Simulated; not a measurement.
# Quasi-harmonic thermodynamics of AgBr (Fm-3m), part 2 of 3

How much does AgBr expand with temperature?

Measurements to reproduce:
- volume expansion coefficient 102.3 1e-6/K near room temperature (given in “Descriptors for thermal expansion in solids”, 2017, arXiv:1701.03966)

DFT RPBE, scalar-relativistic, plane waves, PAW.

So far. Step 2 (A first coarse run): The start is under 5.1 GPa at this level and looks like an insulator or semiconductor on this mesh.

The database entry behind the starting cell differs from later determinations by our own check (about 0.6 % short of the room-temperature cell), so it need not match the best structure at ambient conditions.

## Step 5: Relaxing to small residual forces and stress

The relaxation is repeated with tighter thresholds on force and stress, since phonons are sensitive to what is left; a change of mesh or smearing in the input moves the cell too.

Input file input.yaml:

```yaml
crystal:
  lattice:
    - [0.0, 2.9984643764, 2.9984643764]
    - [2.9984643764, 0.0, 2.9984643764]
    - [2.9984643764, 2.9984643764, 0.0]
  atoms:
    - { symbol: Ag, position: [0.0, 0.0, 0.0] }
    - { symbol: Br, position: [0.5, 0.5, 0.5] }
kpoints:
  mp_grid: { grid: [8, 8, 8] }
hamiltonian:
  xc: rpbe
scf:
  occupations: { method: fixed }
output:
  forces: true
  stress: true
  eigenvalues: true
  write_density: true
  write_potential: true
  elf: true
  volumetric_format: npy
relax:
  adjacent_minimum: "off"
  f_tol: 0.001
  max_steps: 60
  cell: { stress_tol: 0.01 }
```

Launch:

```bash
dft run input.yaml --threads 4 --pin off --max-ram 8192MiB --backend cpu --events-out ev --progress --plain --runs-dir out
```

Numbers of over 12 decimals in the logs are rounded to 6 here.

Output:

```text
[...]
Crystal: 2 atoms, lattice volume = 53.917 Å³
Basis set: ecut = 420 eV, 1067 PW (Γ), exchange–correlation on 60×60×60 points (8 copies of the dense FFT grid, shifted against one another)
Bands: 17, of which v1, the nominal top of the filled ones, is band 13 counted from 1 (12 counted from 0)
Symmetry: 48 space group operations
[...]
k-points: 29 of 512
[...]
SCF iter   1: F=—  HF=-10388.700162 eV  |F-HF|=—  |Δ(HF+E_count)|=         —  Δρ=4.09e-3  dr2=9.34e-3  ethr=1.77e-3  ⟨swp⟩=5.0  Hψ=2046  notcnv=0  defer=53
[...]
SCF iter   6: F=-10388.699735 eV  HF=-10388.699735 eV  |F-HF|=1.82e-8  |Δ(HF+E_count)|=   1.04e-6  Δρ=3.67e-6  dr2=7.15e-9  ethr=3.85e-10  ⟨swp⟩=12.6  Hψ=3968  notcnv=0
SCF 1 converged in 6 iterations: F = -10388.699735 eV  dr2 = 7.15e-9
[...]
relax step   1: F+E_penalty+E_count = -10388.69973549 eV  Δ(F+E_penalty+E_count) = +0.000e0 eV  max|allowed force component| = 5.292e-30 eV/Å  Δτ_max = 0.0000 Å  P = -0.036 GPa  Ω = 53.917 Å³  (6 SCF iters, dr2 threshold 1.00e-7 eV, accepted)
Crystal: 2 atoms, lattice volume = 53.863 Å³
[...]
SCF iter   4: F=-10388.699754 eV  HF=-10388.699754 eV  |F-HF|=2.22e-9  |Δ(HF+E_count)|=   9.66e-9  Δρ=2.75e-6  dr2=2.80e-9  ethr=1.24e-11  ⟨swp⟩=9.7  Hψ=3387  notcnv=0
SCF 2 converged in 4 iterations: F = -10388.699754 eV  dr2 = 2.80e-9
relax step   2: F+E_penalty+E_count = -10388.69975446 eV  Δ(F+E_penalty+E_count) = -1.897e-5 eV  max|allowed force component| = 2.735e-29 eV/Å  Δτ_max = 0.0000 Å  P = -0.009 GPa  Ω = 53.863 Å³  energy of the carried Pulay correction = +1.146e-5 eV  (4 SCF iters, dr2 threshold 3.23e-9 eV, accepted)
[...]
SCF iter   6: F=-10388.699747 eV  HF=-10388.699747 eV  |F-HF|=0.00e0  |Δ(HF+E_count)|=  3.64e-12  Δρ=1.89e-8  dr2=1.37e-13  ethr=1.00e-12  ⟨swp⟩=8.6  Hψ=2467  notcnv=0
SCF 3 converged in 6 iterations: F = -10388.699747 eV  dr2 = 1.37e-13
relax step   3: F+E_penalty+E_count = -10388.69974743 eV  Δ(F+E_penalty+E_count) = +7.021e-6 eV  max|allowed force component| = 2.156e-29 eV/Å  Δτ_max = 0.0000 Å  P = -0.009 GPa  Ω = 53.863 Å³  stress off target by 8.62e-3 GPa  SCF on the basis re-selected at this cell (its energy is not comparable with the rows above)  (6 SCF iters)
basis re-selected at this cell: Δ(F+E_penalty+E_count) = +7.021e-6 eV, ΔP = +0.000 GPa vs the last step (what re-selecting the basis moved, of the pressure what is left beyond the Pulay correction that the steps carried, after the strain that the cell walked since its last selection, with what the two solves' SCF thresholds leave and, on support functions, any second-order correction that the steps lacked; it is no m [...]
SCF converged after 6 iterations
Free energy (F): -10388.699747 eV
[...]
Internal energy: -10388.699747 eV  (E = F + TS)
E sigma→0 (E₀):  -10388.699747 eV
Fermi energy:    6.285655 eV
[...]
--- Stress (GPa, compression-positive) ---
       -0.008617      -0.000000      -0.000000
       -0.000000      -0.008617      -0.000000
       -0.000000      -0.000000      -0.008617
  P = ⅓ Tr σ = -0.0086 GPa (-0.086 kbar)
--- Band table (eV; the first three rows and the last of 29) ---
  k-point 0: bands = [... 9 lower, 3.9908, 4.8017, 4.8017, 4.8017, 7.2063, 16.3255, 16.3255, 16.3255]
  k-point 1: bands = [... 9 lower, 4.0208, 4.4663, 5.1537, 5.1537, 7.9299, 15.0726, 15.8951, 15.8951]
  k-point 2: bands = [... 9 lower, 4.0948, 4.3880, 5.6958, 5.6958, 9.1879, 13.5823, 14.6645, 14.6645]
  k-point 28: bands = [... 9 lower, 4.2767, 4.4037, 4.4037, 5.1086, 9.9985, 13.5455, 14.0858, 14.0858]
--- Relaxed structure (2 steps of the walk, 2 accepted, 1 SCFs on fresh bases) ---
[...]
cell:  # Å, volume = 53.8634 Å³
    - [0, 2.997467, 2.997467]
    - [2.997467, 0, 2.997467]
    - [2.997467, 2.997467, 0]
  atoms:
    - { symbol: Ag, position: [0, 0, 0] }
    - { symbol: Br, position: [0.500000, 0.500000, 0.500000] }
```

It took 0.98 s on 4 threads of Intel Xeon 6975P-C (Granite Rapids), shared host; peak memory 0.41 GiB; 2.9 s of CPU time.

Little changed from the start: no atom moved by 0.005 Å and no cell edge by 0.1 %.

Numbers from this step:

```yaml
pressure: -0.008617 GPa
gap_on_the_k_mesh: 0.9207 eV
volume_per_atom: 26.93 Å³
```

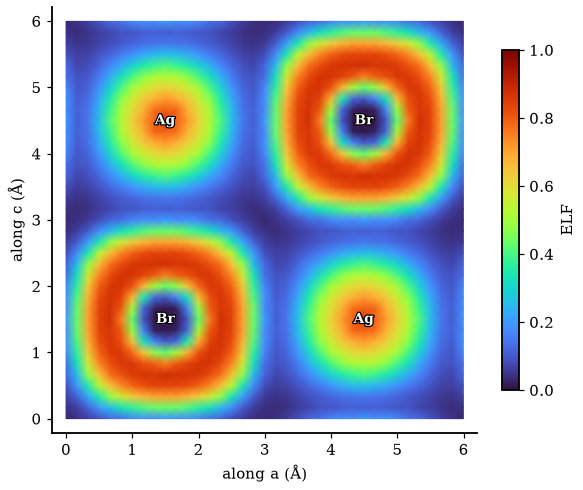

ELF in the ac plane of the conventional cell at fractional y = 0.000, with atoms of Ag and Br within 0.2 Å of it. It is the smooth field of the valence electrons, not physical close to the nuclei. The map starts off the cell's origin, so that atoms lie inside it.

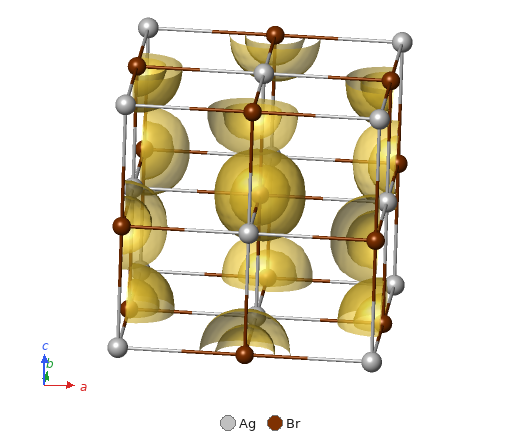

Surface of ELF = 0.8.

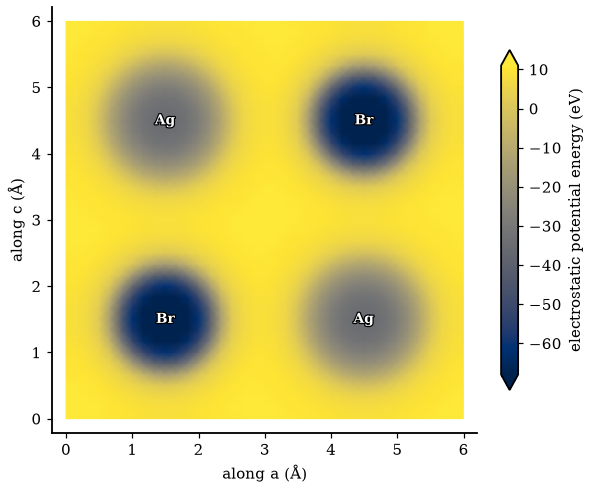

Electrostatic potential energy in the ac plane of the conventional cell at fractional y = 0.000, with atoms of Ag and Br within 0.2 Å of it. With pseudopotentials it is smooth inside the atoms' cores, unlike the true potential. The map starts off the cell's origin, so that atoms lie inside it.

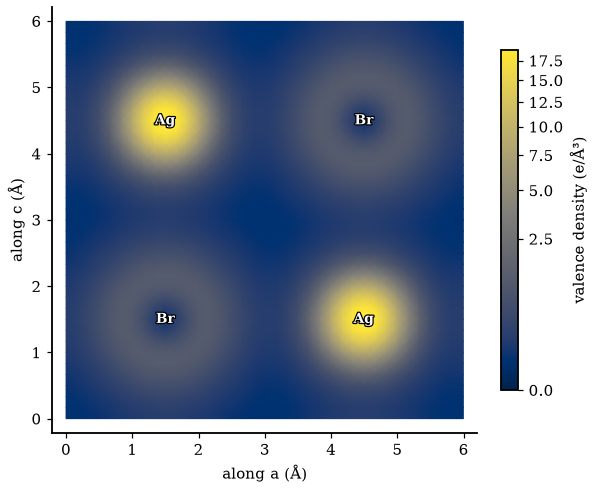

Valence density in the ac plane of the conventional cell at fractional y = 0.000, with atoms of Ag and Br within 0.2 Å of it. It is the smooth field of the valence electrons, not physical close to the nuclei. The map starts off the cell's origin, so that atoms lie inside it. The colour scale is stretched toward low values.

The residual pressure is -0.0086 GPa, small enough for phonons.

## Step 6: The quasi-harmonic study

Thermal expansion follows from how the free energy of the vibrations (and of the electrons in a metal) changes with strain, so the program makes strained cells, their phonons and a fit in one run.

input.yaml, the sections that differ from step 5:

```yaml
crystal:
  lattice:
    - [0.0, 2.9974673242, 2.9974673242]
    - [2.9974673242, 0.0, 2.9974673242]
    - [2.9974673242, 2.9974673242, 0.0]
  atoms:
    - { symbol: Ag, position: [0.0, 0.0, 0.0] }
    - { symbol: Br, position: [0.5, 0.5, 0.5] }
output:
  eigenvalues: true
phonons:
  method: dfpt
  qmesh: [4, 4, 4]
  temperatures: { t_max: 500.0, t_step: 25 }
  thermal_expansion: {}
# kpoints, hamiltonian, scf: as in step 5
# relax: removed
```

Output:

```text
The last accepted step is kept in <dir> (removed where the run ends without a failure and the disk answers)
Engine: dft, x86_64-unknown-linux-gnu
Pseudopotentials: kind: paw
Pseudopotential: Ag, paw, valence charge 19, recommended cutoff 420 eV (normal), Ag.paw
Pseudopotential: Br, paw, valence charge 7, recommended cutoff 420 eV (normal), Br.paw
Functional definition: RPBE
  parameter kappa = 0.804
  parameter beta = 0.066725
  exchange = rpbe_x(kappa = kappa, mu = beta*pi^2/3)
  correlation = pbe_c(beta = beta)
Crystal: 2 atoms, lattice volume = 53.863 Å³
Basis set: ecut = 487.2 eV, 1363 PW (Γ), exchange–correlation on 64×64×64 points (8 copies of the dense FFT grid, shifted against one another)
Bands: 17, of which v1, the nominal top of the filled ones, is band 13 counted from 1 (12 counted from 0)
Symmetry: 48 space group operations
Space group: Fm-3m (ITA 225), of the structure as read, at distance tolerance 3.8e-5 Å
k-points: 29 of 512
Non-local potential: Ag, projectors of the file, l = 0: 3, l = 1: 2, l = 2: 2, l = 3: 1
Non-local potential: Br, projectors of the file, l = 0: 2, l = 1: 2, l = 2: 2
PAW form: soft (Blöchl's): semilocal exchange-correlation on the pseudo side does not see the compensation charge
PAW frozen core: Ag, regenerated for the run's functional, and the local potential with it (the file was generated under x = pbe(κ = 0.804, μ = 0.219515), c = pbe(β = 0.066725))
PAW frozen core: Br, regenerated for the run's functional, and the local potential with it (the file was generated under x = pbe(κ = 0.804, μ = 0.219515), c = pbe(β = 0.066725))
PAW one-centre angular grid: Ag, 590 points (default); XC on 64 Gauss nodes
PAW one-centre angular grid: Br, 110 points (default); XC on 64 Gauss nodes
Initial density: superposition of atomic densities (neutral atoms: chi_scale 0, normalization atom), corrected by the library's trained network
Initial wavefunctions: pseudopotential atomic-orbital guess
Functional: x = rpbe, c = pbe(β = 0.066725)
SCF iter   1: F=—  HF=-10388.702701 eV  |F-HF|=—  |Δ(HF+E_count)|=         —  Δρ=4.09e-3  dr2=9.23e-3  ethr=1.77e-3  ⟨swp⟩=5.0  Hψ=2062  notcnv=0  defer=53
preconditioner: auto → none  [insulator: Δε(μ)=0.954 eV  Ē_g=10.193 eV  n_scr=14 (ndim 8)  ℏωp=21.5 eV  f_vac=0.041  ε∞_Penn≈5.4]
SCF iter   2: F=—  HF=-10388.702507 eV  |F-HF|=—  |Δ(HF+E_count)|=   1.94e-4  Δρ=1.95e-3  dr2=1.23e-3  ethr=3.55e-5  ⟨swp⟩=3.1  Hψ=1149  notcnv=0  defer=56
SCF iter   3: F=—  HF=-10388.702297 eV  |F-HF|=—  |Δ(HF+E_count)|=   2.10e-4  Δρ=7.61e-4  dr2=2.24e-4  ethr=4.73e-6  ⟨swp⟩=2.3  Hψ=852  notcnv=0  defer=56
SCF iter   4: F=—  HF=-10388.702325 eV  |F-HF|=—  |Δ(HF+E_count)|=   2.80e-5  Δρ=2.87e-4  dr2=4.58e-5  ethr=8.61e-7  ⟨swp⟩=2.7  Hψ=738  notcnv=0  defer=56
[...]
SCF converged after 8 iterations
Free energy (F): -10388.702334 eV
Harris-Foulkes:  -10388.702334 eV  (|F-HF|=1.82e-12)
Internal energy: -10388.702334 eV  (E = F + TS)
E sigma→0 (E₀):  -10388.702334 eV
Fermi energy:    6.285149 eV
--- Per-component energies (eV) ---
  E_band       = -398.626163
  E_kinetic    = 660.492996
  E_local      = -3515.526676  (includes V_loc(G=0)·N_el)
  E_nonlocal   = 152.590423
  E_hartree    = 1533.224220
  E_xc         = -447.523518
  E_vxc        = -334.282083  (∫ρ·V_xc dr)
  E_paw        = -6166.059150  (= ΣΔE_a)
  E_vpaw       = -428.349356  (= ΣTr[D̂ρ^β])
  E_aug_tail   = 0.000100  (compensation charges beyond the density's cutoff)
  E_ewald      = -2605.730602
  E_core_change = -0.170128  (= ΣΔE_core)
  E_smearing   = -0.000000  (= −TS)
  E_closure    = -0.000000  (closes the sum)
  Σ components = -10388.702334   (vs F -10388.702334, Δ=0.00e0)
--- Forces (eV/Å), atoms counted from 1 ---
  atom   1  Ag    -0.00000000     0.00000000     0.00000000
  atom   2  Br     0.00000000     0.00000000     0.00000000
  max |Σ_I F_I| component: 4.79e-29 eV/Å
--- Stress (GPa, compression-positive) ---
       -0.006762       0.000000      -0.000000
        0.000000      -0.006762      -0.000000
        0.000000       0.000000      -0.006762
  P = ⅓ Tr σ = -0.0068 GPa (-0.068 kbar)
--- Band table (eV; the first three rows and the last of 29) ---
  k-point 0: bands = [... 9 lower, 3.9903, 4.8015, 4.8015, 4.8015, 7.2063, 16.3251, 16.3251, 16.3251]
  k-point 1: bands = [... 9 lower, 4.0203, 4.4660, 5.1534, 5.1534, 7.9297, 15.0724, 15.8949, 15.8949]
  k-point 2: bands = [... 9 lower, 4.0943, 4.3875, 5.6953, 5.6953, 9.1877, 13.5821, 14.6644, 14.6644]
  k-point 28: bands = [... 9 lower, 4.2761, 4.4032, 4.4032, 5.1082, 9.9986, 13.5454, 14.0856, 14.0856]
── thermal expansion: 3 new cells, 3 in all ──
thermal expansion: relaxation of cell 2
thermal expansion: relaxation of cell 3
── thermal expansion: 2 new cells, 5 in all ──
thermal expansion: relaxation of cell 4
thermal expansion: lower-state search of cell 4
thermal expansion: phonons of cell 4
WARN: thermal expansion: vibrations_at_or_below_zero in the phonons of 1 cell: 4
this run last wrote the structure of step 1 to <dir>
--- Relaxed structure (1 steps of the walk, 1 accepted, 0 SCFs on fresh bases) ---
  F+E_penalty+E_count = -10388.70233388 eV   max|allowed force component| = 3.287e-29 eV/Å
  atoms:
    - { symbol: Ag, position: [0.0, 0.0, 0.0] }
    - { symbol: Br, position: [0.500000, 0.500000, 0.500000] }
--- Thermal expansion: 5 cells in 2 rounds, 0 GPa ---
  no lower state was reached at cell 4
  not told: vibrations stand at or below zero in cell 4 (0.312 modes a cell, the lowest at -28.9 cm⁻¹): the crystal is at no minimum there, or its k-points are too few: type the crystal that it becomes, another pressure, or a denser kpoints.mp_grid, in a new run
  vibrations_at_or_below_zero in the phonons of 1 cell: 4
Error: vibrations stand at or below zero in cell 4 (0.312 modes a cell, the lowest at -28.9 cm⁻¹): the crystal is at no minimum there, or its k-points are too few: type the crystal that it becomes, another pressure, or a denser kpoints.mp_grid, in a new run
```

It took 1.8 min on 4 threads; peak memory 1.5 GiB.

The run ended with an error.

The program's message: “vibrations stand at or below zero in cell 4 (0.312 modes a cell, the lowest at -28.9 cm⁻¹): the crystal is at no minimum there, or its k-points are too few: type the crystal that it becomes, another p …”

(Part 2 of 3 ends here.)

[Logs are printed without paths, hosts, clocks, repeated set-up lines and the standing remarks that a program may print on its own settings, such as how far it seeks lower states.]

[Hosts, paths, dates, database ids (printed as entryN), source tags and the programs' standing remarks are cut or masked in the printed files.]

[A step with changed settings may run another functional than the one named; its input shows which.]
